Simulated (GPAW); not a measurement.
System: BiBrO, space group P4/nmm (No. 129).

Input of the run:
```
from ase import Atoms
from ase.eos import EquationOfState
from ase.io import Trajectory
from ase.units import GPa
from ase.parallel import parprint
from gpaw import GPAW, PW

atoms = Atoms(['Bi', 'Bi', 'Br', 'Br', 'O', 'O'],
              cell=[[3.916, 0.0, 0.0],
                    [0.0, 3.916, 0.0],
                    [0.0, 0.0, 8.077]],
              scaled_positions=[[0.5, 0.0, 0.846],
                                [0.0, 0.5, 0.154],
                                [0.5, 0.0, 0.347],
                                [0.0, 0.5, 0.653],
                                [0.5, 0.5, 0.0],
                                [0.0, 0.0, 0.0]],
              pbc=True)

traj = Trajectory('eos.traj', 'w')
volumes, energies = [], []
for x in [0.94, 0.96, 0.98, 1.0, 1.02, 1.04, 1.06]:
    a = atoms.copy()
    a.set_cell(atoms.cell * x**(1 / 3), scale_atoms=True)
    calc = GPAW(mode=PW(800),
                xc='MGGA_X_R2SCAN+MGGA_C_R2SCAN',
                kpts={'size': (5, 5, 3), 'gamma': True},
                occupations={'name': 'fermi-dirac', 'width': 0.05},
                nbands=45,
                convergence={'density': 1e-05, 'energy': 1e-05},
                maxiter=150,
                txt=f'eos-{x:.2f}.txt')
    a.calc = calc
    energies.append(a.get_potential_energy(force_consistent=True))
    volumes.append(a.get_volume())
    p = -a.get_stress()[:3].mean() / GPa
    calc.write(f'eos-{x:.2f}.gpw')
    traj.write(a)
    parprint(f'{x:.2f} {volumes[-1]:10.4f} A^3 {energies[-1]:14.6f} eV {p:9.3f} GPa', flush=True)

v0, e0, B = EquationOfState(volumes, energies, eos='birchmurnaghan').fit()
parprint(f'V0 = {v0:.4f} A^3, E0 = {e0:.6f} eV, B0 = {B / GPa:.2f} GPa')
```

Run as:
```bash
OMP_NUM_THREADS=1 mpirun -n 4 gpaw python run.py
```

How it was computed, with GPAW 26.7.0: PAW DFT in plane waves, on a grid or in atomic orbitals, no spin polarisation; energies at scaled volumes of the given cell, shape and fractions fixed, counted from the fit's minimum, third-order Birch-Murnaghan fit. Level: r2SCAN.

k mesh 5×5×3; occupations Fermi–Dirac; smearing width 0.05 eV; potentials GPAW PAW data sets (gpaw data 1.2.1); wave cutoff 800 eV; program settings basis pw.

What does the calculation give for the energy and pressure against volume? The volume takes the values 19.40, 19.82, 20.23, 20.64, 21.06, 21.47, 21.88 Å³/atom.

A third-order Birch–Murnaghan fit gives V0 = 21.01 Å³/atom, B0 = 89.8 GPa and B′ = 4.4. The energy is 39.82 meV/atom at volume 19.40 Å³/atom and 9.37 meV/atom at 21.88 Å³/atom; the lowest computed point is at volume 21.06 Å³/atom (0.03 meV/atom). The pressure falls from 8.47 GPa at volume 19.40 Å³/atom to −3.38 GPa at 21.88 Å³/atom, and changes sign near 21.00 Å³/atom.

```tsv
volume (Å³/atom)	energy (meV/atom)	pressure (GPa)
19.40	39.82	8.47
19.82	21.17	5.93
20.23	8.73	3.65
20.64	1.88	1.60
21.06	0.03	-0.24
21.47	2.68	-1.89
21.88	9.37	-3.38
```

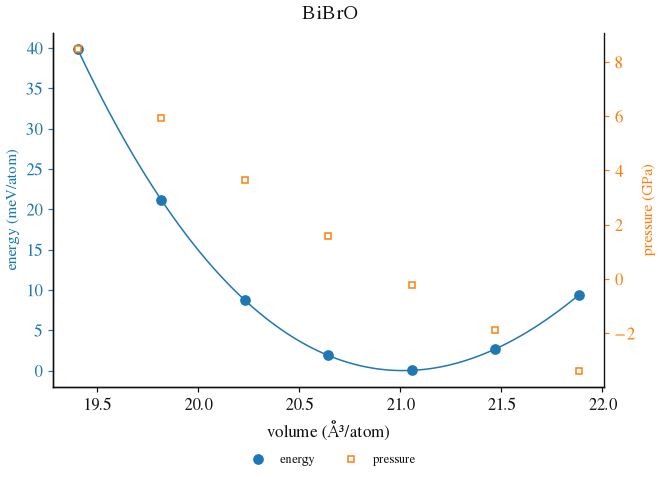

Note: the fit and the printed pressures don't fully agree, or the minimum lies near the end of the range; spin-orbit coupling left out, heavy elements; shape and atomic fractions are frozen while scaling, which makes layered, chain and framework solids too stiff.

Timing: the r2SCAN equation of state behind this (6 atoms in its input) took 8.3 min of wall time on 4 MPI ranks of Arm Neoverse V1. The host was shared with other jobs.
